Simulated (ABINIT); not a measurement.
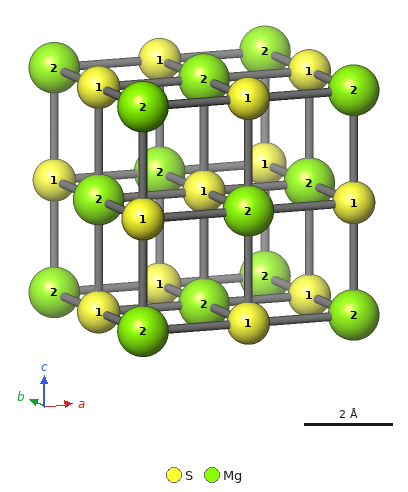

Figure 1. The structure as given in the input (ball-and-stick view of the cell 4 times as large as that of the calculation, set on its symmetry axes, seen slightly off an axis; atoms are numbered from 1 in the order of the input). An atom can appear more than once, as a periodic image.

**Rpa calculation, with input and output: MgS (part 1 of 4)**

MgS (2 atoms in the cell), computed with Kohn-Sham DFT of a periodic cell, LDA, PseudoDojo NC SR LDA v0.4.1 standard, RPA, no spin polarisation (ABINIT 10.8.3).

The structure derives from an entry of the Crystallography Open Database.

Input file:
```
# Datasets
ndtset 5

# Pseudopotentials
pp_dirpath "./"
pseudos "S.upf, Mg.upf"

# Structure
acell 3.6792887145 3.6792887145 3.6792887145 Angstrom
rprim
     0.0000000000     0.7071067812     0.7071067812
     0.7071067812     0.0000000000     0.7071067812
     0.7071067812     0.7071067812     0.0000000000
ntypat 2
znucl 16 12
natom 2
typat 1 2
xred
            1/2            1/2            1/2
            0.0            0.0            0.0

# Plane-wave basis
ecut 40.0

# k points
kptopt 1
ngkpt 4 4 4
nshiftk 1
shiftk 0.0 0.0 0.0
istwfk *1

# Exchange and correlation
ixc 7

# Bands and occupations
occopt 1

# SCF cycle
nstep 80
diemac 6.0

# Output
iomode 3
prteig 0
prtebands 0

# Dataset 1: ground state
nband1 8
tolvrs1 1.0e-12
prtden1 1
prtwf1 0

# Dataset 2: empty bands at fixed density
iscf2 -2
getden2 1
nband2 146
nbdbuf2 12
tolwfr2 1.0e-12
nstep2 120
prtden2 0

# Dataset 3: screening
optdriver3 3
getwfk3 2
nband3 61
ecuteps3 3.1
ecutwfn3 24.0
inclvkb3 2
gwcalctyp3 1
gwrpacorr3 1
nfreqim3 6

# Dataset 4: screening
optdriver4 3
getwfk4 2
nband4 97
ecuteps4 4.2
ecutwfn4 24.0
inclvkb4 2
gwcalctyp4 1
gwrpacorr4 1
nfreqim4 6

# Dataset 5: screening
optdriver5 3
getwfk5 2
nband5 134
ecuteps5 5.2
ecutwfn5 24.0
inclvkb5 2
gwcalctyp5 1
gwrpacorr5 1
nfreqim5 6
```

Run on 1 thread of Intel Xeon @ 2.50GHz (Skylake/Cascade Lake), 32 GiB of memory available, shared host.

Launched with:
```bash
abinit run.abi > log 2>&1
```

What the program printed:
```
.Version 10.8.3 of ABINIT
 DATASET    1 : space group Fm -3 m (#225); Bravais cF (face-center cubic)
================================================================================
 Values of the parameters that define the memory need for DATASET  1.
     intxc =       0    ionmov =       0      iscf =       7    lmnmax =       6
     lnmax =       6     mgfft =      40  mpssoang =       3    mqgrid =    3001
     natom =       2  nloc_mem =       1    nspden =       1   nspinor =       1
    nsppol =       1      nsym =      48    n1xccc =    2501    ntypat =       2
    occopt =       1   xclevel =       1
       mpw =        2884          nfft =       64000          nkpt =           8
================================================================================
================================================================================

 DATASET    2 : space group Fm -3 m (#225); Bravais cF (face-center cubic)
================================================================================
 Values of the parameters that define the memory need for DATASET  2.
     intxc =       0    ionmov =       0      iscf =      -2    lmnmax =       6
     lnmax =       6     mgfft =      40  mpssoang =       3    mqgrid =    3001
     natom =       2  nloc_mem =       1    nspden =       1   nspinor =       1
    nsppol =       1      nsym =      48    n1xccc =    2501    ntypat =       2
    occopt =       1   xclevel =       1
       mpw =        2884          nfft =       64000          nkpt =           8
================================================================================
================================================================================

 DATASET    3 : space group Fm -3 m (#225); Bravais cF (face-center cubic)
================================================================================
 Values of the parameters that define the memory need for DATASET  3.
     intxc =       0    ionmov =       0      iscf =       7    lmnmax =       6
     lnmax =       6     mgfft =      32  mpssoang =       3    mqgrid =    3001
     natom =       2  nloc_mem =       1    nspden =       1   nspinor =       1
    nsppol =       1      nsym =      48    n1xccc =    2501    ntypat =       2
    occopt =       1   xclevel =       1
       mpw =        1363          nfft =       32768          nkpt =           8
================================================================================
================================================================================

 DATASET    4 : space group Fm -3 m (#225); Bravais cF (face-center cubic)
================================================================================
 Values of the parameters that define the memory need for DATASET  4.
     intxc =       0    ionmov =       0      iscf =       7    lmnmax =       6
     lnmax =       6     mgfft =      32  mpssoang =       3    mqgrid =    3001
     natom =       2  nloc_mem =       1    nspden =       1   nspinor =       1
    nsppol =       1      nsym =      48    n1xccc =    2501    ntypat =       2
    occopt =       1   xclevel =       1
       mpw =        1363          nfft =       32768          nkpt =           8
================================================================================
================================================================================

 DATASET    5 : space group Fm -3 m (#225); Bravais cF (face-center cubic)
================================================================================
 Values of the parameters that define the memory need for DATASET  5.
     intxc =       0    ionmov =       0      iscf =       7    lmnmax =       6
     lnmax =       6     mgfft =      32  mpssoang =       3    mqgrid =    3001
     natom =       2  nloc_mem =       1    nspden =       1   nspinor =       1
    nsppol =       1      nsym =      48    n1xccc =    2501    ntypat =       2
    occopt =       1   xclevel =       1
       mpw =        1363          nfft =       32768          nkpt =           8
================================================================================
================================================================================

--------------------------------------------------------------------------------
------------- Echo of variables that govern the present computation ------------
--------------------------------------------------------------------------------
 -outvars: echo values of preprocessed input variables --------
            acell      6.9528480085E+00  6.9528480085E+00  6.9528480085E+00 Bohr
              amu      3.20660000E+01  2.43050000E+01
           diemac      6.00000000E+00
             ecut1     4.00000000E+01 Hartree
             ecut2     4.00000000E+01 Hartree
             ecut3     2.40000000E+01 Hartree
             ecut4     2.40000000E+01 Hartree
             ecut5     2.40000000E+01 Hartree
          ecuteps1     0.00000000E+00 Hartree
          ecuteps2     0.00000000E+00 Hartree
          ecuteps3     3.10000000E+00 Hartree
          ecuteps4     4.20000000E+00 Hartree
          ecuteps5     5.20000000E+00 Hartree
          ecutwfn1     0.00000000E+00 Hartree
          ecutwfn2     0.00000000E+00 Hartree
          ecutwfn3     2.40000000E+01 Hartree
          ecutwfn4     2.40000000E+01 Hartree
          ecutwfn5     2.40000000E+01 Hartree
           getden1          0
           getden2          1
           getden3          0
           getden4          0
           getden5          0
           getwfk1          0
           getwfk2          0
           getwfk3          2
           getwfk4          2
           getwfk5          2
        gwcalctyp1          0
        gwcalctyp2          0
        gwcalctyp3          1
        gwcalctyp4          1
        gwcalctyp5          1
        gwrpacorr1          0
        gwrpacorr2          0
        gwrpacorr3          1
        gwrpacorr4          1
        gwrpacorr5          1
             iscf1          7
             iscf2         -2
             iscf3          7
             iscf4          7
             iscf5          7
              ixc           7
           jdtset        1    2    3    4    5
         kptrlatt        4    0    0      0    4    0      0    0    4
          kptrlen      2.78113920E+01
            natom           2
            nband1          8
            nband2        146
            nband3         61
            nband4         97
            nband5        134
           nbdbuf1          0
           nbdbuf2         12
           nbdbuf3          0
           nbdbuf4          0
           nbdbuf5          0
           ndtset           5
          nfreqim1         -1
          nfreqim2         -1
          nfreqim3          6
          nfreqim4          6
          nfreqim5          6
            ngfft1         40      40      40
            ngfft2         40      40      40
            ngfft3         32      32      32
            ngfft4         32      32      32
            ngfft5         32      32      32
             nkpt           8
           npweps1          0
           npweps2          0
           npweps3         59
           npweps4        113
           npweps5        137
            nstep1         80
            nstep2        120
            nstep3         80
            nstep4         80
            nstep5         80
             nsym          48
           ntypat           2
        optdriver1          0
        optdriver2          0
        optdriver3          3
        optdriver4          3
        optdriver5          3
           prtden1          1
           prtden2          0
           prtden3          1
           prtden4          1
           prtden5          1
        prtebands           0
           prteig           0
            prtwf1          0
            prtwf2          1
            prtwf3          1
            prtwf4          1
            prtwf5          1
            rprim      0.0000000000E+00  7.0710678120E-01  7.0710678120E-01
                       7.0710678120E-01  0.0000000000E+00  7.0710678120E-01
                       7.0710678120E-01  7.0710678120E-01  0.0000000000E+00
          spgroup         225
           tolvrs1     1.00000000E-12
           tolvrs2     0.00000000E+00
           tolvrs3     0.00000000E+00
           tolvrs4     0.00000000E+00
           tolvrs5     0.00000000E+00
           tolwfr1     0.00000000E+00
           tolwfr2     1.00000000E-12
           tolwfr3     0.00000000E+00
           tolwfr4     0.00000000E+00
           tolwfr5     0.00000000E+00
            typat      1  2
           xangst      2.6016500000E+00  2.6016500000E+00  2.6016500000E+00
                       0.0000000000E+00  0.0000000000E+00  0.0000000000E+00
            xcart      4.9164059755E+00  4.9164059755E+00  4.9164059755E+00
                       0.0000000000E+00  0.0000000000E+00  0.0000000000E+00
             xred      5.0000000000E-01  5.0000000000E-01  5.0000000000E-01
                       0.0000000000E+00  0.0000000000E+00  0.0000000000E+00
            znucl       16.00000   12.00000

================================================================================

 chkinp: Checking input parameters for consistency, jdtset=   1.

 chkinp: Checking input parameters for consistency, jdtset=   2.

 chkinp: Checking input parameters for consistency, jdtset=   3.

 chkinp: Checking input parameters for consistency, jdtset=   4.

 chkinp: Checking input parameters for consistency, jdtset=   5.

================================================================================
== DATASET  1 ==================================================================

--- !DatasetInfo
iteration_state: {dtset: 1, }
dimensions: {natom: 2, nkpt: 8, mband: 8, nsppol: 1, nspinor: 1, nspden: 1, mpw: 2884, }
cutoff_energies: {ecut:  40.0, pawecutdg:  -1.0, }
electrons: {nelect:   1.60000000E+01, charge:   0.00000000E+00, occopt:   1.00000000E+00, tsmear:   1.00000000E-02, }
meta: {optdriver: 0, ionmov: 0, optcell: 0, iscf: 7, paral_kgb: 0, }
...

 Exchange-correlation functional for the present dataset will be:
  LDA: Perdew-Wang 92 LSD fit to Ceperley-Alder data - ixc=7
  J.P.Perdew and Y.Wang, PRB 45, 13244 (1992)

 Real(R)+Recip(G) space primitive vectors, cartesian coordinates (Bohr,Bohr^-1):
 R(1)=  0.0000000  4.9164060  4.9164060  G(1)= -0.1017003  0.1017003  0.1017003
 R(2)=  4.9164060  0.0000000  4.9164060  G(2)=  0.1017003 -0.1017003  0.1017003
 R(3)=  4.9164060  4.9164060  0.0000000  G(3)=  0.1017003  0.1017003 -0.1017003
 Unit cell volume ucvol=  2.3766937E+02 bohr^3
 Angles (23,13,12)=  6.00000000E+01  6.00000000E+01  6.00000000E+01 degrees

 getcut: wavevector=  0.0000  0.0000  0.0000  ngfft=  40  40  40
         ecut(hartree)=     40.000   => boxcut(ratio)=   2.02070

--- Pseudopotential description ------------------------------------------------
- pspini: atom type   1  psp file is ./S.upf
  16.00000   6.00000  180309                  znucl, zion, pspdat
12 -1012 2 -1 1132                            pspcod,pspxc,lmax,lloc,mmax
     nproj     2     2     2

- pspini: atom type   2  psp file is ./Mg.upf
  12.00000  10.00000  180309                  znucl, zion, pspdat
12 -1012 1 -1 1510                            pspcod,pspxc,lmax,lloc,mmax
     nproj     2     2     0

   2.86110328E+02                                ecore*ucvol(ha*bohr**3)
--------------------------------------------------------------------------------

================================================================================

--- !BeginCycle
iteration_state: {dtset: 1, }
solver: {iscf: 7, nstep: 80, nline: 4, wfoptalg: 0, }
tolerances: {tolvrs: 1.00E-12, }
...

     iter   Etot(hartree)      deltaE(h)  residm     vres2
 ETOT  1  -70.398152990505    -7.040E+01 1.501E-01 1.414E+02
 ETOT  2  -70.444081242942    -4.593E-02 6.339E-06 2.070E+01
 ETOT  3  -70.446987208269    -2.906E-03 2.736E-05 1.718E-01
 ETOT  4  -70.446999025652    -1.182E-05 1.216E-07 1.654E-03
 ETOT  5  -70.446999376942    -3.513E-07 1.766E-08 4.379E-04
 ETOT  6  -70.446999475438    -9.850E-08 1.472E-09 2.346E-06
 ETOT  7  -70.446999475893    -4.546E-10 7.527E-12 1.756E-08
 ETOT  8  -70.446999475898    -5.215E-12 6.764E-14 3.863E-11
 ETOT  9  -70.446999475893     4.832E-12 1.684E-16 2.405E-13

 At SCF step    9       vres2   =  2.41E-13 < tolvrs=  1.00E-12 =>converged.

 Cartesian components of stress tensor (hartree/bohr^3)
  sigma(1 1)=  9.88781769E-05  sigma(3 2)=  0.00000000E+00
  sigma(2 2)=  9.88781769E-05  sigma(3 1)=  0.00000000E+00
  sigma(3 3)=  9.88781769E-05  sigma(2 1)=  0.00000000E+00

--- !ResultsGS
iteration_state: {dtset: 1, }
comment   : Summary of ground state results
lattice_vectors:
- [  0.0000000,   4.9164060,   4.9164060, ]
- [  4.9164060,   0.0000000,   4.9164060, ]
- [  4.9164060,   4.9164060,   0.0000000, ]
lattice_lengths: [   6.95285,    6.95285,    6.95285, ]
lattice_angles: [ 60.000,  60.000,  60.000, ] # degrees, (23, 13, 12)
lattice_volume:   2.3766937E+02
convergence: {deltae:  4.832E-12, res2:  2.405E-13, residm:  1.684E-16, diffor: null, }
etotal    :  -7.04469995E+01
entropy   :   0.00000000E+00
fermie    :   1.52571162E-01
cartesian_stress_tensor: # hartree/bohr^3
- [  9.88781769E-05,   0.00000000E+00,   0.00000000E+00, ]
- [  0.00000000E+00,   9.88781769E-05,   0.00000000E+00, ]
- [  0.00000000E+00,   0.00000000E+00,   9.88781769E-05, ]
pressure_GPa:  -2.9091E+00
xred      :
- [  5.0000E-01,   5.0000E-01,   5.0000E-01,  S]
- [  0.0000E+00,   0.0000E+00,   0.0000E+00, Mg]
cartesian_forces: # hartree/bohr
- [ -0.00000000E+00,  -0.00000000E+00,  -0.00000000E+00, ]
- [ -0.00000000E+00,  -0.00000000E+00,  -0.00000000E+00, ]
force_length_stats: {min:   0.00000000E+00, max:   0.00000000E+00, mean:   0.00000000E+00, }
...

 Integrated electronic density in atomic spheres:
```

Timing: the ABINIT run behind this (2 atoms in its input) took 4.6 min of wall time on one thread of Intel Xeon Platinum 8259CL (Skylake/Cascade Lake). The machine was shared, so the time is rough.
